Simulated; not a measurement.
## Single-point calculation of ZrS2

System: ZrS2 (slab, 6 atoms in the cell).
Method: DFT PBE+D3(BJ), scalar-relativistic, plane waves, PAW, PAW set soft_1, no spin polarisation.

The structure derives from an entry of the Crystallography Open Database.

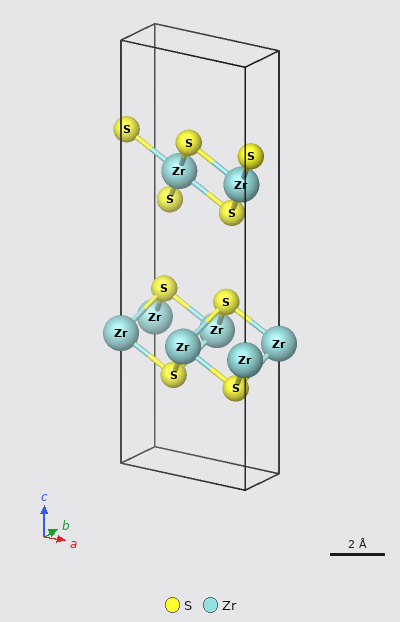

Fig. 1: The input geometry (ball-and-stick view of the 2 × 1 repeat of the cell, with the vacuum cut short, seen slightly off an axis). Near neighbours in the crystal (not all of them lie inside the picture): S has 3 Zr at 2.56 Å; Zr has 6 S at 2.56 Å.

**Key numbers**

```json
{"quantity": "outcome", "value": "converged"}
{"quantity": "electrons treated", "value": "48"}
{"quantity": "free energy", "value": "−11987.0021 eV"}
{"quantity": "work function, top face", "value": "5.89 eV"}
{"quantity": "work function, bottom face", "value": "5.89 eV"}
{"quantity": "Fermi energy", "value": "0.871 eV"}
{"quantity": "gap on the k-point mesh", "value": "1.01 eV"}
{"quantity": "work function (upper face)", "value": "5.89 eV"}
{"quantity": "largest force (length of the vector)", "value": "0.053 eV/Å"}
{"quantity": "hardware", "value": "1 thread of Arm Neoverse V2, 24 GiB of memory available, shared host"}
{"quantity": "wall time", "value": "30 s"}
{"quantity": "peak memory", "value": "0.54 GiB"}
```

**Input file**
```yaml
crystal:
  lattice:
    - [3.6488371695, 0.0, 0.0]
    - [-1.8244185848, 3.159985683, 0.0]
    - [0.0, 0.0, 23.3343021149]
  atoms:
    - { symbol: S, position: [0.6666666667, 0.3333333333, 0.1928491359] }
    - { symbol: Zr, position: [0.0, 0.0, 0.2553569204] }
    - { symbol: S, position: [0.3333333333, 0.6666666667, 0.317864705] }
    - { symbol: S, position: [0.3333333333, 0.8333333333, 0.458858851] }
    - { symbol: Zr, position: [-0.3333333333, 0.5, 0.5213666355] }
    - { symbol: S, position: [0.0, 1.1666666667, 0.5838744201] }
basis:
  ecutwfc: 420
kpoints:
  mp_grid: { grid: [9, 9, 1] }
hamiltonian:
  xc: pbe
  pseudopotentials: { kind: paw, paw: { folder: soft_1 } }
  dispersion: d3bj
scf:
  occupations: { method: gaussian, width: 0.05 }
output:
  forces: true
  eigenvalues: true
efield:
  axis: 3
  dipole_correction: true
  ramp_width: 0.04
```

Launched with:
```bash
dft run input.yaml --threads 1 --pin off --max-ram 3072MiB --backend cpu --events-out ev --progress --plain --runs-dir out
```

**Log**
```
Engine: dft, aarch64-unknown-linux-gnu
Pseudopotentials: kind: paw
Pseudopotential: S, paw, valence charge 6, recommended cutoff 420 eV (normal), [file]
Pseudopotential: Zr, paw, valence charge 12, recommended cutoff 420 eV (normal), [file]
Functional definition: PBE
  parameter kappa = 0.804
  parameter beta = 0.06672455060314922
  exchange = pbe_x(kappa = kappa, mu = beta*pi^2/3)
  correlation = pbe_c(beta = beta)
Crystal: 6 atoms, lattice volume = 269.051 Å³
Basis set: ecut = 420 eV, 5189 PW (Γ), exchange–correlation on 50×50×320 points (8 copies of the dense FFT grid, shifted against one another)
Bands: 30, of which v1, the nominal top of the filled ones, is band 24 counted from 1 (23 counted from 0)
Symmetry: 1 space group operations
k-points: 41 of 81 (time reversal used)
Non-local potential: S, projectors of the file, l = 0: 2, l = 1: 2, l = 2: 1
Non-local potential: Zr, projectors of the file, l = 0: 3, l = 1: 2, l = 2: 2, l = 3: 1
PAW form: soft (Blöchl's): semilocal exchange-correlation on the pseudo side does not see the compensation charge
PAW one-centre angular grid: S, 110 points (default); XC on 64 Gauss nodes
PAW one-centre angular grid: Zr, 590 points (default); XC on 64 Gauss nodes
Initial density: superposition of atomic densities (neutral atoms: chi_scale 0, normalization atom)
Initial wavefunctions: pseudopotential atomic-orbital guess
Functional: x = pbe(κ = 0.804, μ = 0.2195149727645171), c = pbe(β = 0.06672455060314922)
SCF iter   1: F=—  HF=-11988.637753 eV  |F-HF|=—  |Δ(HF+E_count)|=         —  Δρ=3.62e-2  dr2=5.62e0  ethr=3.10e-3  p=-0.000 e·Å  D=-1.67e-8 V/Å  ΔV_dip=0.00 eV  dr2_dipole=5.94e-8  V_vac-E_F(+/−)=7.19/7.19 eV  ⟨swp⟩=8.4  Hψ=6741  notcnv=0
efield: sawtooth ramp at fractional position 0.8684 (placed from the atoms, in the widest stretch of the axis that holds none; the zero of the levels goes with the place), width 0.0400; the density the first Hamiltonian is built on has a dipole p = -0.000 e·Å; the dipole correction subtracts the counter field D = -1.67e-8 V/Å, which shifts the + side's vacuum level by +0.00 eV against the − side's; the planar-averaged density in the ramp window peaks in size at 3.6e-8 e/Å³
preconditioner: auto → Resta (q_TF=auto, 2.047 Å⁻¹)  ε∞=3.6  [insulator: Δε(μ)=1.888 eV  Ē_g=8.011 eV  σ=0.050 eV  W_gap=1.00  n_scr=32 (ndim 8)  ℏωp=12.8 eV  f_vac=0.461  D(μ)=0.00/eV (n_scr^D=0)  ε∞_Penn≈3.6  vacuum switching on, ρ_ref=4.7e-3 e/Å³]
SCF iter   2: F=—  HF=-11987.104654 eV  |F-HF|=—  |Δ(HF+E_count)|=    1.53e0  Δρ=1.39e-2  dr2=7.49e-1  ethr=3.10e-3  p=0.000 e·Å  D=4.33e-5 V/Å  ΔV_dip=-0.00 eV  dr2_dipole=5.55e-8  V_vac-E_F(+/−)=6.76/6.76 eV  ⟨swp⟩=3.9  Hψ=3067  notcnv=0  defer=81
SCF iter   3: F=—  HF=-11987.000241 eV  |F-HF|=—  |Δ(HF+E_count)|=   1.04e-1  Δρ=6.87e-3  dr2=1.18e-1  ethr=1.56e-3  p=-0.000 e·Å  D=-1.22e-5 V/Å  ΔV_dip=0.00 eV  dr2_dipole=4.37e-8  V_vac-E_F(+/−)=6.29/6.29 eV  ⟨swp⟩=2.0  Hψ=1796  notcnv=0  defer=81
SCF iter   4: F=—  HF=-11986.999224 eV  |F-HF|=—  |Δ(HF+E_count)|=   1.02e-3  Δρ=2.05e-3  dr2=1.29e-2  ethr=2.45e-4  p=0.000 e·Å  D=3.82e-5 V/Å  ΔV_dip=-0.00 eV  dr2_dipole=1.41e-7  V_vac-E_F(+/−)=6.08/6.08 eV  ⟨swp⟩=2.1  Hψ=1878  notcnv=0  defer=81
SCF iter   5: F=—  HF=-11987.001902 eV  |F-HF|=—  |Δ(HF+E_count)|=   2.68e-3  Δρ=4.39e-4  dr2=1.85e-3  ethr=2.70e-5  p=-0.000 e·Å  D=-9.28e-5 V/Å  ΔV_dip=0.00 eV  dr2_dipole=9.33e-7  V_vac-E_F(+/−)=5.93/5.92 eV  ⟨swp⟩=2.0  Hψ=1681  notcnv=0  defer=81
SCF iter   6: F=—  HF=-11987.002082 eV  |F-HF|=—  |Δ(HF+E_count)|=   1.81e-4  Δρ=2.93e-4  dr2=1.37e-3  ethr=3.84e-6  p=0.000 e·Å  D=1.07e-4 V/Å  ΔV_dip=-0.00 eV  dr2_dipole=1.13e-6  V_vac-E_F(+/−)=5.93/5.93 eV  ⟨swp⟩=2.1  Hψ=1709  notcnv=0  defer=81
SCF iter   7: F=—  HF=-11987.002033 eV  |F-HF|=—  |Δ(HF+E_count)|=   4.89e-5  Δρ=1.14e-4  dr2=1.79e-4  ethr=2.85e-6  p=0.000 e·Å  D=2.39e-5 V/Å  ΔV_dip=-0.00 eV  dr2_dipole=5.80e-8  V_vac-E_F(+/−)=5.91/5.91 eV  ⟨swp⟩=2.0  Hψ=1415  notcnv=0  defer=81
SCF iter   8: F=—  HF=-11987.002030 eV  |F-HF|=—  |Δ(HF+E_count)|=   3.18e-6  Δρ=3.77e-5  dr2=1.43e-5  ethr=3.73e-7  p=0.000 e·Å  D=3.48e-5 V/Å  ΔV_dip=-0.00 eV  dr2_dipole=1.25e-7  V_vac-E_F(+/−)=5.90/5.90 eV  ⟨swp⟩=2.2  Hψ=1627  notcnv=0  defer=81
SCF iter   9: F=—  HF=-11987.002058 eV  |F-HF|=—  |Δ(HF+E_count)|=   2.81e-5  Δρ=1.09e-5  dr2=1.76e-6  ethr=2.98e-8  p=-0.000 e·Å  D=-8.22e-5 V/Å  ΔV_dip=0.00 eV  dr2_dipole=7.01e-7  V_vac-E_F(+/−)=5.89/5.89 eV  ⟨swp⟩=2.0  Hψ=1745  notcnv=0  defer=81
SCF iter  10: F=-11987.002058 eV  HF=-11987.002058 eV  |F-HF|=2.04e-8  |Δ(HF+E_count)|=   2.35e-7  Δρ=2.59e-6  dr2=3.43e-8  ethr=2.08e-10  p=0.000 e·Å  D=8.94e-6 V/Å  ΔV_dip=-0.00 eV  dr2_dipole=7.41e-9  V_vac-E_F(+/−)=5.89/5.89 eV  ⟨swp⟩=14.4  Hψ=7503  notcnv=0
SCF 1 converged in 10 iterations: F = -11987.002058 eV  dr2 = 3.43e-8
  greatest PAW one-centre occupation: 0.997 electrons in one spin orbital (limit 2), on the Zr atom at site 4 (counted from 0), in its partial waves of l = 0
```

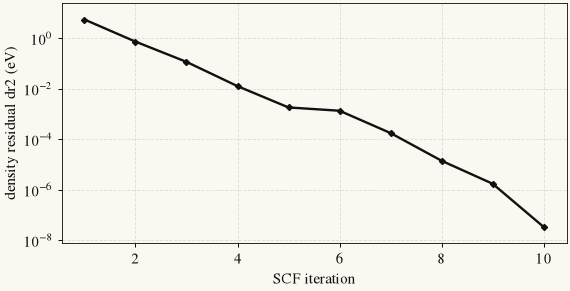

Fig. 2: Convergence of the self-consistent field: density residual dr2 against the SCF iteration. The residual falls at every step.

```
SCF converged after 10 iterations
Free energy (F): -11987.002058 eV
Harris-Foulkes:  -11987.002058 eV  (|F-HF|=2.04e-8)
Internal energy: -11987.002058 eV  (E = F + TS)
E sigma→0 (E₀):  -11987.002058 eV
Fermi energy:    0.870665 eV
Dipole field:    D = -0.000091 V/Å  (p = -0.000135 e·Å, saw-weighted, corrected)
Work function:   Φ+ = 5.8933 eV   Φ− = 5.8912 eV
Levels:          The Fermi level and band energies are counted from a zero that moves with the ramp; work functions are not
--- Per-component energies (eV) ---
  E_band       = -646.528307
  E_kinetic    = 1053.949248
  E_local      = -20894.488817  (includes V_loc(G=0)·N_el)
  E_nonlocal   = 283.190908
  E_hartree    = 9917.384318
  E_xc         = -666.558723
  E_vxc        = -698.103485  (∫ρ·V_xc dr)
  E_paw        = -8360.745914  (= ΣΔE_a)
  E_vpaw       = -225.835416  (= ΣTr[D̂ρ^β])
  E_aug_tail   = -0.000048  (compensation charges beyond the density's cutoff)
  E_efield     = 0.000000  (sawtooth field / dipole correction)
  E_vefield    = 0.000000  (∫n·V_field dr)
  E_ewald      = 6681.980014
  E_disp       = -1.713044  (pairwise vdW)
  E_smearing   = -0.000000  (= −TS)
  E_closure    = -0.000000  (closes the sum)
  Σ components = -11987.002058   (vs F -11987.002058, Δ=0.00e0)
--- Forces (eV/Å), atoms counted from 1 ---
  atom   1  S      0.00270474    -0.00516379     0.00544301
  atom   2  Zr    -0.00103684    -0.00008678     0.04292792
  atom   3  S      0.01038490    -0.02030105    -0.04805553
  atom   4  S     -0.01038472     0.02029996     0.04814558
  atom   5  Zr     0.00103757     0.00008675    -0.04305012
  atom   6  S     -0.00270586     0.00516434    -0.00533750
  max |Σ_I F_I| component: 7.34e-5 eV/Å
--- Band table (eV; the first three rows and the last of 41) ---
  k-point 0: bands = ["-48.5010", "-48.5009", "-26.5663", "-26.5661", "-26.4094", "-26.4093", "-26.4082", "-26.4081", "-12.1640", "-12.0633", "-11.0270", "-10.8831", "-3.7085", "-3.2191", "-2.2841", "-2.2796", "-2.2673", "-2.2628", "-0.9103", "-0.0990", "0.3008", "0.3173", "0.3552", "0.3688", "2.0286", "2.0297", "2.0332", "2.0349", "2.7923", "3.1361"]
  k-point 1: bands = ["-48.4986", "-48.4985", "-26.5592", "-26.5590", "-26.4413", "-26.4412", "-26.4164", "-26.4163", "-12.0386", "-11.9365", "-11.0402", "-10.9043", "-3.5585", "-3.0755", "-2.5734", "-2.4572", "-2.2114", "-2.1889", "-0.5827", "-0.4722", "-0.3972", "-0.0211", "0.0385", "0.1213", "2.0963", "2.1023", "2.4250", "2.4447", "2.9671", "3.3267"]
  k-point 2: bands = ["-48.4926", "-48.4925", "-26.5424", "-26.5423", "-26.5223", "-26.5222", "-26.4343", "-26.4342", "-11.7151", "-11.6089", "-11.0650", "-10.9495", "-3.2462", "-2.9260", "-2.8186", "-2.5368", "-2.0712", "-2.0416", "-1.7270", "-1.6431", "-0.4675", "-0.4160", "-0.3244", "0.1748", "1.8773", "1.9238", "3.0601", "3.0907", "3.3633", "3.6741"]
  k-point 40: bands = ["-48.4823", "-48.4822", "-26.6461", "-26.6460", "-26.5095", "-26.5094", "-26.4800", "-26.4799", "-11.2780", "-11.1677", "-10.9281", "-10.8363", "-3.5319", "-3.4887", "-2.8286", "-2.6664", "-2.1753", "-1.9808", "-1.9610", "-1.6466", "-1.1270", "-1.0596", "-0.8343", "-0.4681", "1.8797", "2.0048", "3.4061", "3.5173", "3.9954", "4.0233"]
```

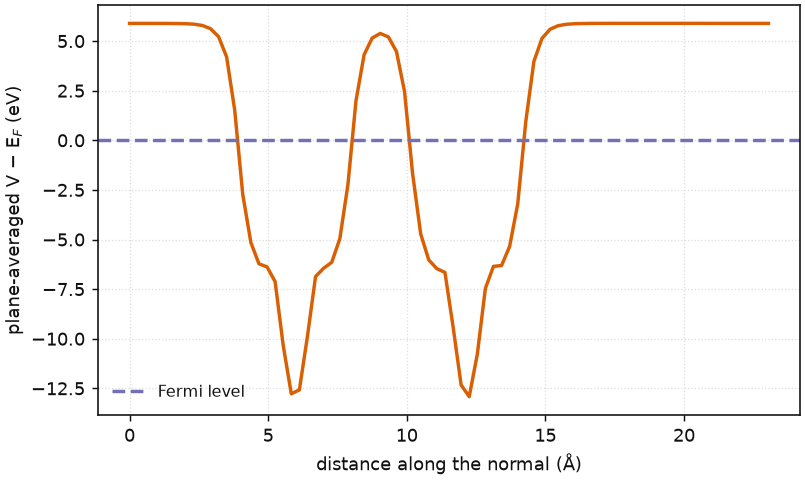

Fig. 3: Plane average of the electrostatic potential energy of an electron across the cell, from the Fermi level. The vacuum level lies 5.89 eV above the Fermi level.

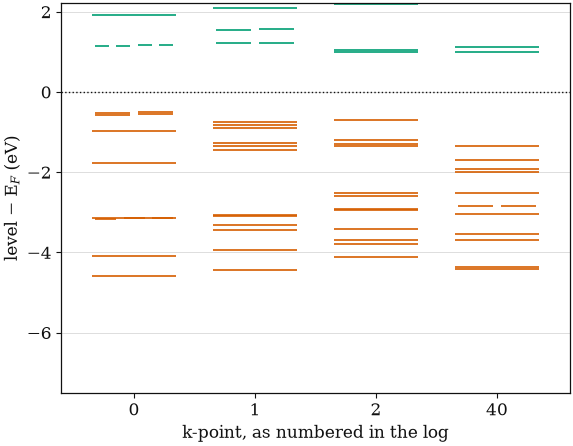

Fig. 4: Kohn–Sham levels near the Fermi level (dotted) at the few k-points that the log prints; levels within 0.02 eV of each other stand side by side. Among these points the highest filled and lowest empty levels are 1.51 eV apart; the gap on the full mesh, 1.01 eV, has an edge at a point that isn't printed.
